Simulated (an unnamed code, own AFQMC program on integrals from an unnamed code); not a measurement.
# MoH₂ClO₂F₃ (singlet): AFQMC on the coupled-cluster ladder, def2-SVP

How near does AFQMC come to the top of the ladder for MoH₂ClO₂F₃ (singlet)?

Computed with the unnamed code, Gaussian basis, and an in-house AFQMC program on its integrals; all values are calculated. Level: def2-SVP, frozen cores.

To be run: CCSD(T) on RHF; PBE (unrestricted); CCSD(T) on RHF; r2SCAN (unrestricted); PBE0 (unrestricted); B3LYP (unrestricted); wB97M-V (unrestricted); B2PLYP (unrestricted); CCSD(T) on RHF; PBE (unrestricted); r2SCAN (unrestricted); PBE0 (unrestricted); B3LYP (unrestricted); wB97M-V (unrestricted); B2PLYP (unrestricted); Phaseless AFQMC, CISD trial on RHF; UHF.

19 further runs of the same task are left out: 4 that didn't finish, 15 set aside as unsound or not needed. Runs told in other sessions of the task aren't counted.

## (1) The geometry

The geometry is a PBE0/def2-SVP stationary point (not a proven minimum). No spin-orbit coupling is included. Elements past krypton take def2 core potentials.

9 atoms, charge 0, spin multiplicity 1.

Atoms are counted from 1 here; the program's logs count them from 0.

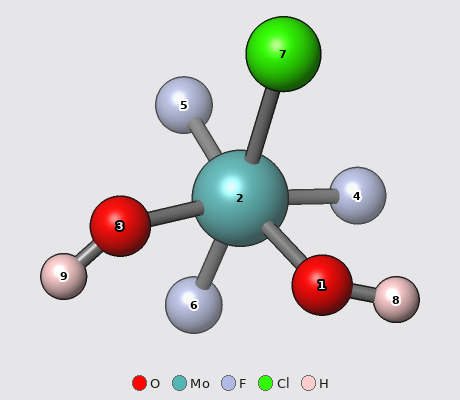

The geometry (oxygen red, molybdenum teal, fluorine light blue, chlorine green, hydrogen pink); atoms are numbered from 1 in the order of the file.

Geometry (Å):

```
O    -0.3674   -1.5247    0.4012
Mo    0.0366    0.1551   -0.2377
O     1.0312    0.6065    1.2221
F    -1.2602   -0.2346   -1.5026
F     0.2497    1.7229   -1.1803
F    -1.3465    1.0051    0.6728
Cl    1.8206   -0.6373   -1.4298
H    -0.9303   -2.1841   -0.0287
H     0.8549    1.0447    2.0659
```

## (2) CCSD(T) on RHF

The input, in.yaml:

```yaml
crystal:
  periodic: [false, false, false]
  atoms:
    - {symbol: O, position_ang: [-0.367373, -1.524699, 0.401227]}
    - {symbol: Mo, position_ang: [0.036629, 0.155073, -0.237687]}
    - {symbol: O, position_ang: [1.031222, 0.606536, 1.222125]}
    - {symbol: F, position_ang: [-1.260169, -0.234634, -1.502612]}
    - {symbol: F, position_ang: [0.249681, 1.722920, -1.180259]}
    - {symbol: F, position_ang: [-1.346483, 1.005061, 0.672769]}
    - {symbol: Cl, position_ang: [1.820565, -0.637268, -1.429808]}
    - {symbol: H, position_ang: [-0.930344, -2.184057, -0.028689]}
    - {symbol: H, position_ang: [0.854872, 1.044667, 2.065933]}
basis:
  gaussian: {orbitals: def2-SVP}
magnetization: {spin_polarized: false}
correlation: {method: ccsd_t, electrons: outside_noble_gas, hamiltonian_folder: ham}
```

Command:

```bash
$ dft run in.yaml --threads 1 --pin off --events-out ev --progress --plain --max-ram 24576MiB --backend cuda --devices 0, --max-vram 18GiB
```

Standard output (excerpt; [...] marks lines left out):

```text
Functional definition: HF
  name "HF"
  cite "Fock, Z. Phys. 61, 126 (1930) doi:10.1007/BF01340294"
  parent pbe
[...]
1224 factors; integrals over basis functions are off by at most 8.4e-4 eV
[...]
mean field -26551.93053464 eV, -975.7654496031 hartree, gradient 3.9e-6 eV, S^2 0.000000; 0 other end points of the search recorded, 0 dependent functions left out
14 core orbitals not correlated: weight in the atoms' cores, before any rotation towards them, 0.988 or more for the frozen orbitals, at most 0.006 for the correlated occupied ones
reference -26551.93053464 eV, -975.7654496031 hartree; 24, 24 occupied and 91, 91 virtual orbitals, 1224 factors
second order -37.46775585 eV of doubles, -0.00000000 eV of singles
cycle   1  -34.14567038 eV  change     3.3e0 eV  update   3.4e-1
[...]
cycle  15  -36.37111949 eV  change    2.4e-6 eV  update   7.8e-6
perturbative correction -1.57793036 eV, -0.0579878712 hartree
Total energy: -26589.87958449 eV, -977.1600514623 hartree
```

Wall time 4.4 s (1 × NVIDIA H100 80GB HBM3 with 1 thread of AMD EPYC 7R13 (Zen 3), shared host); peak host memory 0.79 GiB.

From the report: correlation -37.9490 eV; T1 0.026; largest double amplitude 0.04.

This run also writes the integrals to the folder ham.

## (3) PBE (unrestricted)

in.yaml, as its differences from that of step 2:

```diff
@@ -14,3 +14,4 @@
   gaussian: {orbitals: def2-SVP}
-magnetization: {spin_polarized: false}
-correlation: {method: ccsd_t, electrons: outside_noble_gas, hamiltonian_folder: ham}
+magnetization: {spin_polarized: true, initial_magnetization: 0}
+hamiltonian: {xc: {name: PBE}}
+output: {orbitals: {seedname: orbitals}}
```

Command:

```bash
$ dft run in.yaml --threads 1 --pin off --events-out ev --progress --plain --max-ram 8192MiB --backend cpu
```

Standard output:

```text
Functional definition: PBE
  name "PBE"
  cite "Perdew, Burke & Ernzerhof, Phys. Rev. Lett. 77, 3865 (1996) doi:10.1103/PhysRevLett.77.3865"
  parent pbe
  parameter kappa = 0.804
  parameter beta = 0.06672455060314922
  exchange = pbe_x(kappa = kappa, mu = beta*pi^2/3)
  correlation = pbe_c(beta = beta)
1344 factors; their error is unknown
mean field evaluation 1: about -26614.2475 eV, gradient 7.1e1 eV
mean field evaluation 2: about -26275.4234 eV, gradient 2.4e2 eV
mean field evaluation 4: about -26627.5980 eV, gradient 3.6e1 eV
mean field evaluation 8: about -26632.3549 eV, gradient 8.1e-1 eV
mean field evaluation 16: about -26632.3032 eV, gradient 1.7e-2 eV
mean field -26632.30316802 eV, -978.7190894013 hartree, gradient 5.9e-5 eV, S^2 0.000000; 0 other end points of the search recorded, 0 dependent functions left out
reference -26632.30324286 eV, -978.7190921517 hartree; 38, 38 occupied and 91, 91 virtual orbitals, 1344 factors
Total energy: -26632.30324286 eV, -978.7190921517 hartree
```

Run time: 7 s. Hardware: 1 thread of AMD EPYC 7R13 (Zen 3), shared host; peak memory 0.73 GiB.

From the report: ⟨S²⟩ of the determinant 0.000 (pure singlet: 0.00).

## (4) CCSD(T) on RHF

in.yaml, as its differences from that of step 3:

```diff
@@ -13,5 +13,4 @@
 basis:
-  gaussian: {orbitals: def2-SVP}
-magnetization: {spin_polarized: true, initial_magnetization: 0}
-hamiltonian: {xc: {name: PBE}}
-output: {orbitals: {seedname: orbitals}}
+  gaussian: {orbitals: def2-TZVPP}
+magnetization: {spin_polarized: false}
+correlation: {method: ccsd_t, electrons: outside_noble_gas}
```

Command:

```bash
$ dft run in.yaml --threads 1 --pin off --events-out ev --progress --plain --max-ram 24576MiB --backend cuda --devices 0, --max-vram 18GiB
```

Standard output (excerpt; [...] marks lines left out):

```text
Functional definition: HF
  name "HF"
  cite "Fock, Z. Phys. 61, 126 (1930) doi:10.1007/BF01340294"
  parent pbe
[...]
1844 factors; integrals over basis functions are off by at most 9.4e-4 eV
[...]
mean field -26573.07316706 eV, -976.5424270136 hartree, gradient 2.1e-6 eV, S^2 0.000000; 1 other end points of the search recorded, 0 dependent functions left out
14 core orbitals not correlated: weight in the atoms' cores, before any rotation towards them, 0.986 or more for the frozen orbitals, at most 0.006 for the correlated occupied ones
reference -26573.07316706 eV, -976.5424270136 hartree; 24, 24 occupied and 243, 243 virtual orbitals, 1844 factors
second order -47.89061562 eV of doubles, -0.00000000 eV of singles
cycle   1  -44.15384206 eV  change     3.7e0 eV  update   3.4e-1
[...]
cycle  15  -46.58465009 eV  change    3.7e-6 eV  update   1.1e-5
perturbative correction -2.46766466 eV, -0.0906850037 hartree
Total energy: -26622.12548182 eV, -978.3450663320 hartree
```

It took 8.5 s on 1 × NVIDIA H100 80GB HBM3 with 1 thread of AMD EPYC 7R13 (Zen 3), shared host; peak host memory 1.2 GiB.

From the report: correlation -49.0523 eV; T1 0.026; largest double amplitude 0.04.

## (5) r2SCAN (unrestricted)

in.yaml, as its differences from that of step 4:

```diff
@@ -13,4 +13,4 @@
 basis:
-  gaussian: {orbitals: def2-TZVPP}
-magnetization: {spin_polarized: false}
-correlation: {method: ccsd_t, electrons: outside_noble_gas}
+  gaussian: {orbitals: def2-SVP}
+magnetization: {spin_polarized: true, initial_magnetization: 0}
+hamiltonian: {xc: {name: r2SCAN}}
```

Command:

```bash
$ dft run in.yaml --threads 1 --pin off --events-out ev --progress --plain --max-ram 8192MiB --backend cpu
```

Standard output:

```text
Functional definition: r2SCAN
  name "r2SCAN"
  cite "Furness, Kaplan, Ning, Perdew & Sun, J. Phys. Chem. Lett. 11, 8208 (2020) doi:10.1021/acs.jpclett.0c02405"
  cite "Furness, Kaplan, Ning, Perdew & Sun, J. Phys. Chem. Lett. 11, 9248 (2020) doi:10.1021/acs.jpclett.0c03077"
  parent r2scan
  parameter k0 = 0.174
  parameter k1 = 0.065
  parameter a1 = 4.9479
  exchange = r2scan_x(k0 = k0, k1 = k1, a1 = a1)
  correlation = r2scan_c
1344 factors; their error is unknown
mean field evaluation 1: about -26625.8682 eV, gradient 6.9e1 eV
mean field evaluation 2: about -26318.3852 eV, gradient 2.4e2 eV
mean field evaluation 4: about -26639.3329 eV, gradient 3.2e1 eV
mean field evaluation 8: about -26643.1852 eV, gradient 5.3e-1 eV
mean field evaluation 16: about -26643.1354 eV, gradient 8.2e-4 eV
mean field -26643.13537876 eV, -979.1171658038 hartree, gradient 7.5e-6 eV, S^2 0.000000; 0 other end points of the search recorded, 0 dependent functions left out
reference -26643.13541928 eV, -979.1171672927 hartree; 38, 38 occupied and 91, 91 virtual orbitals, 1344 factors
Total energy: -26643.13541928 eV, -979.1171672927 hartree
```

Run time: 16 s. Hardware: 1 thread of AMD EPYC 7R13 (Zen 3), shared host; peak memory 0.73 GiB.

From the report: ⟨S²⟩ of the determinant 0.000 (pure singlet: 0.00).

## (6) PBE0 (unrestricted)

in.yaml, as its differences from that of step 5:

```diff
@@ -15,2 +15,3 @@
 magnetization: {spin_polarized: true, initial_magnetization: 0}
-hamiltonian: {xc: {name: r2SCAN}}
+hamiltonian: {xc: {name: PBE0}}
+output: {orbitals: {seedname: orbitals}}
```

Same command.

Standard output:

```text
Functional definition: PBE0
  name "PBE0"
  cite "Adamo & Barone, J. Chem. Phys. 110, 6158 (1999) doi:10.1063/1.478522"
  cite "Perdew, Burke & Ernzerhof, Phys. Rev. Lett. 77, 3865 (1996) doi:10.1103/PhysRevLett.77.3865"
  parent pbe
  parameter a = 0.25
  parameter kappa = 0.804
  parameter beta = 0.06672455060314922
  exchange = (1 - a)*pbe_x(kappa = kappa, mu = beta*pi^2/3) + a*exact_x
  correlation = pbe_c(beta = beta)
1224 factors; integrals over basis functions are off by at most 8.4e-4 eV
mean field evaluation 1: about -26613.8379 eV, gradient 6.7e1 eV
mean field evaluation 2: about -26400.7363 eV, gradient 2.2e2 eV
mean field evaluation 4: about -26628.9847 eV, gradient 2.0e1 eV
mean field evaluation 8: about -26630.3484 eV, gradient 7.2e-1 eV
mean field evaluation 16: about -26630.6215 eV, gradient 2.4e-3 eV
mean field -26630.62146204 eV, -978.6572878464 hartree, gradient 3.5e-5 eV, S^2 0.000000; 0 other end points of the search recorded, 0 dependent functions left out
reference -26630.62152004 eV, -978.6572899780 hartree; 38, 38 occupied and 91, 91 virtual orbitals, 1224 factors
Total energy: -26630.62152004 eV, -978.6572899780 hartree
```

Wall time 11 s (1 thread of AMD EPYC 7R13 (Zen 3), shared host); peak memory 0.73 GiB.

From the report: ⟨S²⟩ of the determinant 0.000 (pure singlet: 0.00).

## (7) B3LYP (unrestricted)

in.yaml, as its differences from that of step 6:

```diff
@@ -15,3 +15,2 @@
 magnetization: {spin_polarized: true, initial_magnetization: 0}
-hamiltonian: {xc: {name: PBE0}}
-output: {orbitals: {seedname: orbitals}}
+hamiltonian: {xc: {name: B3LYP}}
```

Same command.

Standard output (excerpt; [...] marks lines left out):

```text
Functional definition: B3LYP
  name "B3LYP"
  cite "Stephens, Devlin, Chabalowski & Frisch, J. Phys. Chem. 98, 11623 (1994) doi:10.1021/j100096a001"
  cite "Becke, Phys. Rev. A 38, 3098 (1988) doi:10.1103/PhysRevA.38.3098"
  cite "Lee, Yang & Parr, Phys. Rev. B 37, 785 (1988) doi:10.1103/PhysRevB.37.785"
  cite "Vosko, Wilk & Nusair, Can. J. Phys. 58, 1200 (1980) doi:10.1139/p80-159"
[...]
1224 factors; integrals over basis functions are off by at most 8.4e-4 eV
[...]
mean field -26648.22756858 eV, -979.3043003278 hartree, gradient 2.1e-5 eV, S^2 0.000000; 0 other end points of the search recorded, 0 dependent functions left out
reference -26648.22789783 eV, -979.3043124278 hartree; 38, 38 occupied and 91, 91 virtual orbitals, 1224 factors
Total energy: -26648.22789783 eV, -979.3043124278 hartree
```

Wall time 10 s (1 thread of AMD EPYC 7R13 (Zen 3), shared host); peak memory 0.73 GiB.

From the report: ⟨S²⟩ of the determinant 0.000 (pure singlet: 0.00).

## (8) wB97M-V (unrestricted)

in.yaml, as its differences from that of step 7:

```diff
@@ -15,2 +15,3 @@
 magnetization: {spin_polarized: true, initial_magnetization: 0}
-hamiltonian: {xc: {name: B3LYP}}
+hamiltonian: {xc: {name: wB97M-V}}
+output: {orbitals: {seedname: orbitals}}
```

The command is unchanged.

Standard output (excerpt; [...] marks lines left out):

```text
Functional definition: wB97M-V
  name "wB97M-V"
  cite "Mardirossian & Head-Gordon, J. Chem. Phys. 144, 214110 (2016) doi:10.1063/1.4952647"
  cite "Becke, J. Chem. Phys. 107, 8554 (1997) doi:10.1063/1.475007"
  cite "Vydrov & Van Voorhis, J. Chem. Phys. 133, 244103 (2010) doi:10.1063/1.3521275"
  # Of w^i u^j: cxij and so on, Table III.
[...]
  gx(w, u) = 1 - cx + cx01*u + cx10*w
  gss(w, u) = css00 + css04*u^4 + css10*w + css20*w^2 + css43*w^4*u^3
  gos(w, u) = cos00 + cos10*w + (cos20 + cos21*u)*w^2 + (cos60 + cos61*u)*w^6
[...]
      + integral(e_c_pw_mod_opposite_spin*gos(b97_w_opposite, b97_u_opposite)) + vv10(b, c)
1224 factors; integrals over basis functions are off by at most 8.4e-4 eV
257 factors; integrals over basis functions are off by at most 7.0e-6 eV
[...]
mean field -26640.39942530 eV, -979.0166213684 hartree, gradient 6.6e-5 eV, S^2 0.000000; 0 other end points of the search recorded, 0 dependent functions left out
reference -26640.39951316 eV, -979.0166245974 hartree; 38, 38 occupied and 91, 91 virtual orbitals, 1224 factors
Total energy: -26640.39951316 eV, -979.0166245974 hartree
```

It took 41 s on 1 thread of AMD EPYC 7R13 (Zen 3), shared host; peak memory 0.84 GiB.

From the report: ⟨S²⟩ of the determinant 0.000 (pure singlet: 0.00).

## (9) B2PLYP (unrestricted)

in.yaml, as its differences from that of step 8:

```diff
@@ -15,3 +15,3 @@
 magnetization: {spin_polarized: true, initial_magnetization: 0}
-hamiltonian: {xc: {name: wB97M-V}}
-output: {orbitals: {seedname: orbitals}}
+hamiltonian: {xc: {name: B2PLYP}}
+correlation: {electrons: outside_noble_gas}
```

Launched as before.

Standard output (excerpt; [...] marks lines left out):

```text
Functional definition: B2PLYP
  name "B2PLYP"
  cite "Grimme, J. Chem. Phys. 124, 034108 (2006) doi:10.1063/1.2148954"
  cite "Becke, Phys. Rev. A 38, 3098 (1988) doi:10.1103/PhysRevA.38.3098"
  cite "Lee, Yang & Parr, Phys. Rev. B 37, 785 (1988) doi:10.1103/PhysRevB.37.785"
[...]
1224 factors; integrals over basis functions are off by at most 8.4e-4 eV
[...]
mean field -26615.84546756 eV, -978.1142800646 hartree, gradient 4.8e-6 eV, S^2 0.000000; 0 other end points of the search recorded, 0 dependent functions left out
14 core orbitals not correlated: weight in the atoms' cores, before any rotation towards them, 0.991 or more for the frozen orbitals, at most 0.004 for the correlated occupied ones
reference -26615.84567434 eV, -978.1142876638 hartree; 24, 24 occupied and 91, 91 virtual orbitals, 1224 factors
second order -47.58223185 eV of doubles, -0.00000000 eV of singles
Total energy: -26628.69287694 eV, -978.5864136512 hartree
```

It took 17 s on 1 thread of AMD EPYC 7R13 (Zen 3), shared host; peak memory 0.73 GiB.

From the report: ⟨S²⟩ of the determinant 0.000 (pure singlet: 0.00).

## (10) CCSD(T) on RHF

in.yaml, as its differences from that of step 9:

```diff
@@ -13,5 +13,4 @@
 basis:
-  gaussian: {orbitals: def2-SVP}
-magnetization: {spin_polarized: true, initial_magnetization: 0}
-hamiltonian: {xc: {name: B2PLYP}}
-correlation: {electrons: outside_noble_gas}
+  gaussian: {orbitals: "def2-QZVPP.json"}
+magnetization: {spin_polarized: false}
+correlation: {method: ccsd_t, electrons: outside_noble_gas}
```

Command:

```bash
$ dft run in.yaml --threads 1 --pin off --events-out ev --progress --plain --max-ram 24576MiB --backend cuda --devices 0, --max-vram 18GiB
```

Standard output (excerpt; [...] marks lines left out):

```text
Functional definition: HF
  name "HF"
  cite "Fock, Z. Phys. 61, 126 (1930) doi:10.1007/BF01340294"
  parent pbe
[...]
3117 factors; integrals over basis functions are off by at most 6.6e-4 eV
[...]
mean field -26574.17310049 eV, -976.5828488215 hartree, gradient 2.3e-6 eV, S^2 0.000000; 1 other end points of the search recorded, 0 dependent functions left out
14 core orbitals not correlated: weight in the atoms' cores, before any rotation towards them, 0.986 or more for the frozen orbitals, at most 0.007 for the correlated occupied ones
reference -26574.17310049 eV, -976.5828488215 hartree; 24, 24 occupied and 458, 458 virtual orbitals, 3117 factors
second order -51.77888234 eV of doubles, -0.00000000 eV of singles
cycle   1  -47.66505566 eV  change     4.1e0 eV  update   3.3e-1
[...]
cycle  15  -50.11599636 eV  change    4.2e-6 eV  update   1.0e-5
perturbative correction -2.75554884 eV, -0.1012645521 hartree
Total energy: -26627.04464569 eV, -978.5258422699 hartree
```

Run time: 2.5 min. Hardware: 1 × NVIDIA H100 80GB HBM3 with 1 thread of AMD EPYC 7R13 (Zen 3), shared host; peak host memory 2.8 GiB.

From the report: correlation -52.8715 eV; T1 0.025; largest double amplitude 0.03.

## (11) PBE (unrestricted)

in.yaml, as its differences from that of step 10:

```diff
@@ -13,4 +13,5 @@
 basis:
-  gaussian: {orbitals: "def2-QZVPP.json"}
-magnetization: {spin_polarized: false}
-correlation: {method: ccsd_t, electrons: outside_noble_gas}
+  gaussian: {orbitals: def2-TZVP}
+magnetization: {spin_polarized: true, initial_magnetization: 0}
+hamiltonian: {xc: {name: PBE}}
+output: {orbitals: {seedname: orbitals}}
```

Launched as before.

Standard output:

```text
Functional definition: PBE
  name "PBE"
  cite "Perdew, Burke & Ernzerhof, Phys. Rev. Lett. 77, 3865 (1996) doi:10.1103/PhysRevLett.77.3865"
  parent pbe
  parameter kappa = 0.804
  parameter beta = 0.06672455060314922
  exchange = pbe_x(kappa = kappa, mu = beta*pi^2/3)
  correlation = pbe_c(beta = beta)
1422 factors; their error is unknown
mean field evaluation 1: about -26631.1291 eV, gradient 8.2e1 eV
mean field evaluation 2: about -26256.5442 eV, gradient 2.9e2 eV
mean field evaluation 4: about -26637.2164 eV, gradient 6.6e1 eV
mean field evaluation 8: about -26652.0905 eV, gradient 1.4e0 eV
mean field evaluation 16: about -26652.0880 eV, gradient 2.2e-3 eV
mean field -26652.08796548 eV, -979.4461672973 hartree, gradient 8.0e-6 eV, S^2 0.000000; 0 other end points of the search recorded, 0 dependent functions left out
reference -26652.08803845 eV, -979.4461699788 hartree; 38, 38 occupied and 206, 206 virtual orbitals, 1422 factors
Total energy: -26652.08803845 eV, -979.4461699788 hartree
```

Wall time 6.5 s (1 × NVIDIA H100 80GB HBM3 with 1 thread of AMD EPYC 7R13 (Zen 3), shared host); peak host memory 0.86 GiB.

From the report: ⟨S²⟩ of the determinant 0.000 (pure singlet: 0.00).

## (12) r2SCAN (unrestricted)

in.yaml, as its differences from that of step 11:

```diff
@@ -15,3 +15,2 @@
 magnetization: {spin_polarized: true, initial_magnetization: 0}
-hamiltonian: {xc: {name: PBE}}
-output: {orbitals: {seedname: orbitals}}
+hamiltonian: {xc: {name: r2SCAN}}
```

Launched as before.

Standard output:

```text
Functional definition: r2SCAN
  name "r2SCAN"
  cite "Furness, Kaplan, Ning, Perdew & Sun, J. Phys. Chem. Lett. 11, 8208 (2020) doi:10.1021/acs.jpclett.0c02405"
  cite "Furness, Kaplan, Ning, Perdew & Sun, J. Phys. Chem. Lett. 11, 9248 (2020) doi:10.1021/acs.jpclett.0c03077"
  parent r2scan
  parameter k0 = 0.174
  parameter k1 = 0.065
  parameter a1 = 4.9479
  exchange = r2scan_x(k0 = k0, k1 = k1, a1 = a1)
  correlation = r2scan_c
1422 factors; their error is unknown
mean field evaluation 1: about -26643.4849 eV, gradient 7.9e1 eV
mean field evaluation 2: about -26298.2066 eV, gradient 2.8e2 eV
mean field evaluation 4: about -26652.4982 eV, gradient 5.5e1 eV
mean field evaluation 8: about -26663.1438 eV, gradient 8.6e-1 eV
mean field evaluation 16: about -26663.1363 eV, gradient 1.8e-3 eV
mean field -26663.13626878 eV, -979.8521849549 hartree, gradient 4.2e-5 eV, S^2 0.000000; 0 other end points of the search recorded, 0 dependent functions left out
reference -26663.13629302 eV, -979.8521858456 hartree; 38, 38 occupied and 206, 206 virtual orbitals, 1422 factors
Total energy: -26663.13629302 eV, -979.8521858456 hartree
```

It took 4 s on 1 × NVIDIA H100 80GB HBM3 with 1 thread of AMD EPYC 7R13 (Zen 3), shared host; peak host memory 0.95 GiB.

From the report: ⟨S²⟩ of the determinant 0.000 (pure singlet: 0.00).

## (13) PBE0 (unrestricted)

in.yaml, as its differences from that of step 12:

```diff
@@ -15,2 +15,3 @@
 magnetization: {spin_polarized: true, initial_magnetization: 0}
-hamiltonian: {xc: {name: r2SCAN}}
+hamiltonian: {xc: {name: PBE0}}
+output: {orbitals: {seedname: orbitals}}
```

Launched as before.

Standard output:

```text
Functional definition: PBE0
  name "PBE0"
  cite "Adamo & Barone, J. Chem. Phys. 110, 6158 (1999) doi:10.1063/1.478522"
  cite "Perdew, Burke & Ernzerhof, Phys. Rev. Lett. 77, 3865 (1996) doi:10.1103/PhysRevLett.77.3865"
  parent pbe
  parameter a = 0.25
  parameter kappa = 0.804
  parameter beta = 0.06672455060314922
  exchange = (1 - a)*pbe_x(kappa = kappa, mu = beta*pi^2/3) + a*exact_x
  correlation = pbe_c(beta = beta)
1504 factors; their error is unknown
mean field evaluation 1: about -26632.0849 eV, gradient 7.5e1 eV
mean field evaluation 2: about -26386.6241 eV, gradient 2.6e2 eV
mean field evaluation 4: about -26647.1901 eV, gradient 3.1e1 eV
mean field evaluation 8: about -26650.2790 eV, gradient 1.8e-1 eV
mean field evaluation 16: about -26650.4320 eV, gradient 3.3e-3 eV
mean field -26650.43204203 eV, -979.3853132329 hartree, gradient 2.2e-5 eV, S^2 0.000000; 0 other end points of the search recorded, 0 dependent functions left out
reference -26650.43208980 eV, -979.3853149884 hartree; 38, 38 occupied and 206, 206 virtual orbitals, 1504 factors
Total energy: -26650.43208980 eV, -979.3853149884 hartree
```

It took 6.5 s on 1 × NVIDIA H100 80GB HBM3 with 1 thread of AMD EPYC 7R13 (Zen 3), shared host; peak host memory 0.88 GiB.

From the report: ⟨S²⟩ of the determinant 0.000 (pure singlet: 0.00).

(Continued in part 2 of 2.)
